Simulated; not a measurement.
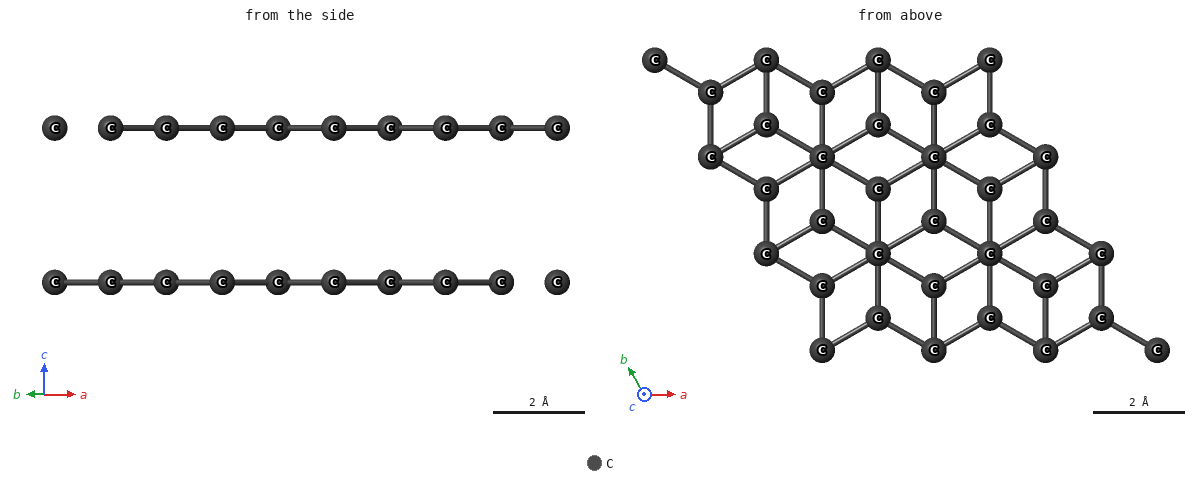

A ball-and-stick picture of a periodic sheet, seen from the side and from above. The surface normal points up in side views; the vacuum is left out. 3×3 cells are drawn in the plane, with atoms at the edges repeated.

The cell holds 4 C.

Question: What is its extent along the surface normal?

Answer: About 3.4 Å from the lowest to the highest atom.

Question: What is the stacking of atomic planes, top to bottom?

Answer: Two planes: C / C.

Question: Describe the bonded network.

Answer: The coordination shell of C holds three C in a trigonal planar arrangement at about 1.4 Å. The bonds build C layers parallel to the surface.

The initial geometry was a structure listed in the Materials Project. It was relaxed at fixed volume with the program, DFT PBE+D3(BJ), scalar-relativistic, plane waves, PAW.

Time and hardware: the PBE+D3(BJ) fixed-volume relaxation behind this (4 atoms in its input) took 56 s (wall time) on one thread of Arm Neoverse V1, with a peak memory of 0.4 GiB. The host was shared with other jobs. The program was a development build.
